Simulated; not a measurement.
# The substitutional impurity S_F in LiF (Fm-3m) at charge +1, part 2 of 2

Aim: the structure, spin and electronic states of S_F in LiF (Fm-3m) with charge +1. The model is a cell of 54 host atoms with 1 F taken out and 1 S put in.

Plane-wave PAW DFT, PBEsol; relaxation and single points of a defect supercell at fixed charge in a uniform background.

So far: The starting structure; Relaxing the atoms, PBEsol.

## 2. Relaxing the atoms, PBEsol (continued)

Level of this step: plane-wave PAW DFT, PBEsol; relaxation of all atoms of a defect supercell at fixed charge in a uniform background; PAW set soft_1.

Relaxation path:

```
step  energy less that of the first step (eV)  largest force component (eV/Å)
   1                                   0.0000                          4.2536
   2                                  -1.7082                          2.5773
   3                                  -2.6065                          1.0116
   4                                  -2.8750                          0.1123
   5                                  -2.8850                          0.1648
   6                                  -2.9067                          0.0261
   7                                  -2.9080                          0.0140
```

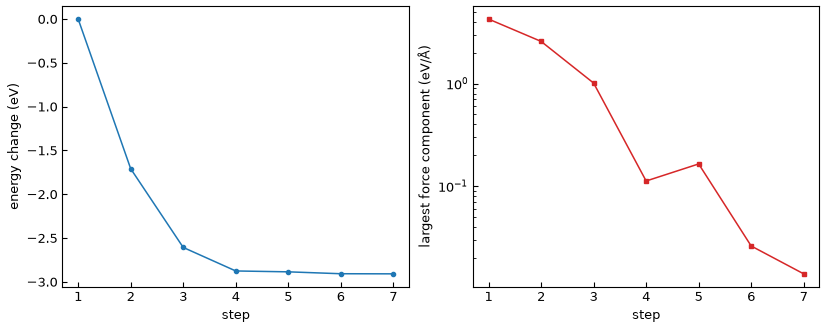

Energy and largest force along the relaxation.

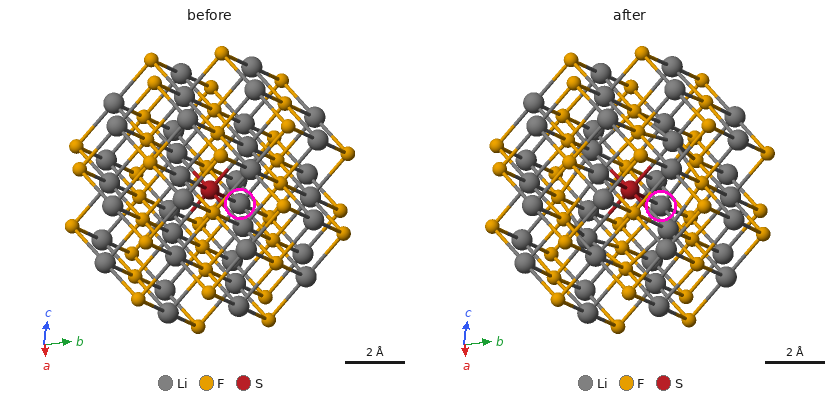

Before and after: the atoms that start within 5 Å of the centre. Li33, which moves most, is ringed if it is among them.

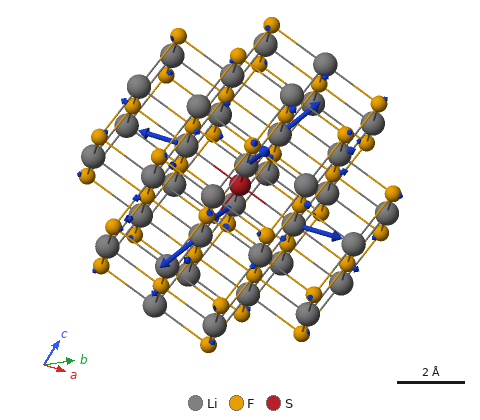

Displacements in the relaxation from the typed sites near the centre, exaggerated, the mean shift taken out; the longest in the cell stands for 0.30 Å.

The atoms that moved most (Å, from the sites as typed, ahead of the random displacement, the mean shift of all atoms taken out):

```
atom      dx      dy      dz  length
Li33  -0.084  -0.281  -0.084   0.305
Li51   0.081   0.078   0.282   0.303
Li35   0.281   0.078   0.078   0.302
Li45  -0.280  -0.074  -0.078   0.300
Li29  -0.075  -0.077  -0.279   0.299
Li47   0.077   0.279   0.072   0.299
Li27  -0.040  -0.038  -0.040   0.068
Li53   0.039   0.040   0.038   0.068
```

The largest force component ends at 0.0140 eV/Å, within the tolerance of 0.02 eV/Å. The energy fell by 2.91 eV, counted from the randomly displaced start.

Neighbours of S28 at the end:

```
atom  distance (Å)
Li33         2.284
Li51         2.285
Li35         2.285
Li45         2.287
Li47         2.288
Li29         2.288
 F32         2.785
 F16         2.786
 F12         2.787
 F44         2.790
 F40         2.792
 F24         2.792
```

## 3. Single point on the relaxed structure

Defect states can disperse in a cell of this size, so the energy is taken again at a 2×2×2 shifted mesh, on the relaxed structure. This run also reports how far each state near the gap is spread, and the spin density at the nuclei.

The sampling is now a 2×2×2 shifted mesh.

File qp1_M2.point/input.yaml:

```yaml
crystal:
  checkpoint: "../qp1_M2.relax.run"
  host: checkpoint
total_charge: 1
basis:
  ecutwfc: 420
  xc_grid: 2
hamiltonian:
  xc: pbesol
  pseudopotentials: { kind: paw, paw: { folder: soft_1 }, xc_functional: pbe }
kpoints:
  mp_grid: { grid: [2, 2, 2], shift: [0.5, 0.5, 0.5] }
magnetization:
  spin_polarized: true
  initial_magnetization: 2
  spin_locking: { lock_magnetization: hard }
scf:
  occupations: { method: fermi_dirac, width: 0.01 }
  max_iter: 80
output:
  forces: true
  eigenvalues: true
  charged_corrections:
    epsilon: 2.09
    static_epsilon: 9.46
    defect_position: [0.5, 0.5, 0.5]
  eigenstates: { localisation: true }
  populations: true
  efg: {}
checkpoint:
  read: "../qp1_M2.relax.run"
  write: "../qp1_M2.point.run"
  compress: false
  write_wavefunctions: false
  write_every: 100000
```

Launch:

```
> dft run input.yaml --threads 4 --pin off --max-ram 7536MiB --backend cpu --events-out ev --progress --plain --runs-dir out
```

Numbers of over 12 decimals in the logs are rounded to 6 here.

Log:

```text
[...]
crystal.checkpoint: the structure is that of <dir>, a `relax` run, at its step 7: its result, under pbesol at a charge of 1 e; 54 atoms read, 0 with a starting moment; crystal.structure_sha256 for this input is
[...]
Crystal: 54 atoms, lattice volume = 434.138 Å³
Basis set: ecut = 420 eV, 8441 PW (Γ), exchange–correlation on 120×120×120 points (8 copies of the dense FFT grid, shifted against one another)
Bands: 189, of which v1, the nominal top of the filled ones, is band 134 counted from 1 (133 counted from 0)
Symmetry: 1 space group operations
[...]
k-points: 4 of 8 (time reversal used)
[...]
Stability of the state it starts from, as read at its close in the collinear treatment: not read negative (Ritz values of 1 − χ₀K, real part plus size of imaginary part, from 1.1 to 1.4, by its mixing steps under no symmetry); [...]
Starting moments: Σ|m| = 2 μB on 54 of 54 sites; this step starts from the density that it was given
[...]
iter 1 solved again at ethr=2.64e-6 eV; its pass at ethr=3.10e-3 eV (dr2=7.06e-3 eV) is discarded
[...]
SCF iter   7: F=-27260.425149 eV  HF=-27260.425149 eV  |F-HF|=2.10e-8  |Δ(HF+E_count)|=   6.64e-8  Δρ=1.83e-6 (↑1.77e-6 ↓1.83e-6)  dr2=2.85e-8  dr2_m=3.43e-10  M=2.000 μB ∫|m|=2.072 μB  ethr=3.73e-11  ⟨swp⟩=17.1  Hψ=8650  notcnv=0
SCF 1 converged in 7 iterations: F = -27260.425149 eV  dr2 = 2.85e-8
[...]
SCF converged after 7 iterations
[...]
Magnetization: 2.0000 μB (135.0000 up, 133.0000 down)
Absolute magnetization: 2.0698 μB (∫|ρ↑−ρ↓|, with the PAW one-centre terms)
[...]
Per-site moments (μB) at R_I (Å): [(3.7587178769810585e-5, 0.804692), (0.00173678, 0.820239), (0.000544966, 0.817018), [... 51 left out ...]
Free energy (F): -27260.425149 eV
[...]
Internal energy: -27260.425149 eV  (E = F + TS)
E sigma→0 (E₀):  -27260.425149 eV
Fermi energy:    3.316765 (↑ 6.703093, ↓ 3.316765) eV
[...]
--- Forces (eV/Å), atoms counted from 1 ---
  atom   1  Li    -0.00450024     0.00095120    -0.00268602
  atom   2  F      0.00341986     0.00134690     0.00082348
  [... 25 atoms left out ...]
  atom  28  S     -0.00311198    -0.00150430    -0.00404751
  atom  29  Li     0.01570119     0.01976455    -0.01087445
  [... 2 atoms left out ...]
  atom  32  F      0.00100892     0.03329488    -0.03348677
  atom  33  Li     0.02833745    -0.01941022     0.02753426
  [... 1 atom left out ...]
  atom  35  Li     0.01267853    -0.02089232    -0.01872945
  [... 4 atoms left out ...]
  atom  40  F      0.03389703    -0.02564893     0.00328510
  [... 3 atoms left out ...]
  atom  44  F      0.03312220     0.00414068    -0.03480265
  atom  45  Li    -0.01178466     0.01384296     0.02189159
  [... 1 atom left out ...]
  atom  47  Li    -0.02001609     0.00986214    -0.01084235
  [... 3 atoms left out ...]
  atom  51  Li    -0.02324200    -0.02038513     0.01538184
  [... 3 atoms left out ...]
  max |Σ_I F_I| component: 9.38e-7 eV/Å
--- PAW observables at the nuclei: V_zz in 10²¹ V/m², potentials from the cell's mean, atoms counted from 1 ---
  [... 54 lines on atoms farther from the defect left out ...]
  atom  28  S  V_zz =   -33.004506   η = 0.0001   by run symmetry: allowed
            electrostatic potential = -1628.809319 V   contact ρ = 19838.739902 e/Å³   contact ρ_s (e/Å³): all electrons +0.093370, valence +0.303457
  atom  29  Li V_zz =    +0.058052   η = 0.7586   by run symmetry: allowed
[...]
atom  32  F  V_zz =    +2.323527   η = 0.5699   by run symmetry: allowed
[...]
atom  33  Li V_zz =    +0.062075   η = 0.7522   by run symmetry: allowed
[...]
atom  35  Li V_zz =    +0.058993   η = 0.7656   by run symmetry: allowed
[...]
atom  40  F  V_zz =    +2.267897   η = 0.5836   by run symmetry: allowed
[...]
atom  44  F  V_zz =    +2.283085   η = 0.5786   by run symmetry: allowed
[...]
atom  45  Li V_zz =    +0.058453   η = 0.7527   by run symmetry: allowed
[...]
atom  47  Li V_zz =    +0.057377   η = 0.7621   by run symmetry: allowed
[...]
atom  51  Li V_zz =    +0.060376   η = 0.7523   by run symmetry: allowed
[...]
--- Charged-cell corrections in eV (Makov–Payne, q = +1.000 e, ε = 2.090 of the electrons, 9.460 with the ions) ---
[...]
E_corr1          = +1.314032  (monopole, q²α_M/2εL)
  F Makov-Payne    = n/a  (the rows are of the electrons' constant alone; dft place-levels tells what screens the charge)
[...]
--- Band table (eV; the first three rows and the last of 8) ---
[...]
[... further k-points left out ...]
--- Löwdin populations: 54 sites ---
  site symbol       q [e]    m [muB]
     0     Li      2.2163     0.0003
     1      F      7.7147     0.0019
  [... 25 atoms left out ...]
    27      S      6.0496     1.5529
    28     Li      2.2390     0.0011
  [... 2 atoms left out ...]
    31      F      7.6784     0.0580
    32     Li      2.2391     0.0011
  [... 1 atom left out ...]
    34     Li      2.2391     0.0011
  [... 4 atoms left out ...]
    39      F      7.6793     0.0567
  [... 3 atoms left out ...]
    43      F      7.6791     0.0570
    44     Li      2.2390     0.0011
  [... 1 atom left out ...]
    46     Li      2.2390     0.0012
  [... 3 atoms left out ...]
    50     Li      2.2391     0.0011
  [... 3 atoms left out ...]
  spilling = 0.005882 (of n_electrons = 268.000000)
```

It took 58 s on 4 threads of Arm Neoverse V1, shared host; peak memory 1.9 GiB; 3.8 min of CPU time.

Reading the cycles: dr2 is the Hartree energy of the density residual (eV), the measure of convergence; HF is the Harris–Foulkes estimate of the energy, which meets the free energy F at convergence.

Under PBEsol at a 2×2×2 shifted mesh the largest force component on this structure is 0.03 eV/Å.

States next to the filling edge at the first k-point, on the run's own zero (eigenstates.tsv). The participation number counts the atoms that a state is spread over, of 54; bands count from 0.

```
spin  band  energy (eV)  occupation  participation  largest share on  share
down   127        1.139        1.00           16.6                F8   0.12
down   128        1.164        1.00           14.6               F54   0.11
down   129        1.164        1.00           14.7               F54   0.12
down   130        1.217        1.00           23.1               F36   0.07
down   131        1.217        1.00           23.0               F48   0.07
down   132        3.093        1.00            2.8               S28   0.59
down   133        3.706        0.00            2.7               S28   0.60
down   134        3.706        0.00            2.7               S28   0.60
down   135       10.811        0.00           52.2                F2   0.02
down   136       11.610        0.00           46.5               S28   0.05
down   137       11.881        0.00           38.9               S28   0.06
  up   129        1.128        1.00           14.6               F54   0.14
  up   130        1.201        1.00           19.4               F36   0.08
  up   131        1.201        1.00           19.4               F48   0.08
  up   132        2.321        1.00            3.7               S28   0.49
  up   133        2.321        1.00            3.7               S28   0.49
  up   134        2.587        1.00            3.1               S28   0.56
  up   135       10.791        0.00           52.1                F2   0.02
  up   136       11.544        0.00           43.2               S28   0.07
  up   137       11.690        0.00           30.6               S28   0.11
  up   138       11.690        0.00           30.6               S28   0.11
  up   139       11.903        0.00           45.7              Li27   0.03
```

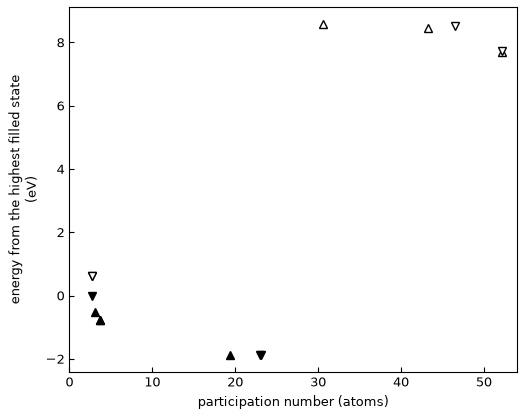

States next to the filling edge at the first k-point: energy against spread. Filled marks are occupied, open marks empty; triangles up and down are the spins.

Under PBEsol at the first k-point of a 2×2×2 shifted mesh, the highest filled state is spin down, spread over 3 of 54 atoms, and the lowest empty one, 0.61 eV above it, is spin down, spread over 3 of 54 atoms.

Löwdin populations of the atoms near the centre, and their excess over far atoms of the same element, which can also hold differences between inequivalent host sites (the log counts sites from 0):

```
atom  distance from the centre (Å)  electrons  excess
 S28                          0.01      6.050       -
Li51                          2.28      2.239   0.022
Li47                          2.28      2.239   0.022
Li35                          2.29      2.239   0.022
Li45                          2.29      2.239   0.022
Li33                          2.29      2.239   0.023
Li29                          2.29      2.239   0.022
 F44                          2.79      7.679  -0.038
```

The largest moments in the atoms' spheres: S28 0.95, F32 0.06, F16 0.06, F12 0.06, F44 0.06, F40 0.06 μB.

Isotropic hyperfine couplings from the contact spin densities (Fermi contact term with core polarisation, no dipolar part), the largest:

```
atom  isotope  distance from the centre (Å)  contact spin density (e/Å³)  A (MHz)
 F32      19F                          2.79                        0.202     63.1
 F16      19F                          2.79                        0.202     62.9
 F12      19F                          2.79                        0.200     62.5
 F44      19F                          2.79                        0.199     62.1
 F40      19F                          2.79                        0.198     61.6
 F24      19F                          2.79                        0.197     61.5
 F46      19F                          2.88                       0.0234      7.3
 F34      19F                          2.89                       0.0231      7.2
 F22      19F                          2.90                       0.0231      7.2
 F30      19F                          2.89                       0.0229      7.1
```

From the caveats of place-levels on the PBEsol run of this state at a 2×2×2 shifted mesh, each cut to its opening words:

- charge +1 (2 μB): its alignment with the host at atomic sites is doubtful: the cell is too small to show whether the defect's potential has decayed: take a larger one

## 4. Results

* charge: +1
* total moment: 2.00 μB, locked in the input
* energy gained in the first finished relaxation of this state as set up: 2.91 eV, from the randomly displaced start
* largest displacement from the ideal sites: 0.30 Å
* neighbours of S28: Li 2.28, Li 2.28, Li 2.29, Li 2.29, Li 2.29, Li 2.29 Å
* correction by place-levels, image charge and alignment (PBEsol): 0.59 eV
* move of S28 off its site: 0.00 Å
* highest filled state at the first k-point: spin down, spread over 3 of 54 atoms
* lowest empty state at the first k-point: 0.61 eV above it, spin down, spread over 3 of 54 atoms
* largest moment in an atom's sphere: 0.95 μB on S28
* largest contact hyperfine coupling: 63 MHz (19F, F32)

At charge +1 the cell relaxes by 2.91 eV from its start (a figure that depends in part on that start) in its first finished relaxation; after the last one (PBEsol) atoms stand up to 0.30 Å from the ideal sites; at the first k-point the highest filled state is spread over 3 of 54 atoms and the lowest empty one lies 0.61 eV above it. place-levels (PBEsol) holds charge +1 at 2 μB (lowest) and 0 μB (0.55 eV over the lowest), and puts (+1/0) at 2.18 eV above the valence top, with a gap of 9.06 eV. The energy fell by 2.908 eV from the randomly displaced start; against the sites as typed, Li33 ends farthest off, by 0.30 Å, once the mean shift is taken out. Against a neutral run at the same places, place-levels reads the difference in charge as narrow (1.03 Å where it is widest against the cell, wide from 1.20 Å); the carrier so read can be that of either run. What this leaves open: the images are only 8.5 Å apart; PBEsol makes the gap too small and tends to spread out bound carriers.

[Logs are printed without paths, hosts, clocks, repeated set-up lines and the standing remarks that a program may print on its own settings, such as how far it seeks lower states.]

[Hosts, paths, dates, database ids (printed as entryN), source tags and the programs' standing remarks are cut or masked in the printed files.]

[A defect's name tells the site on which it was built; relaxed atoms can leave that site.]

[For some hosts the program warned that the k-mesh of the response run may be too coarse for force constants and the static dielectric constant; such warnings are not shown here.]
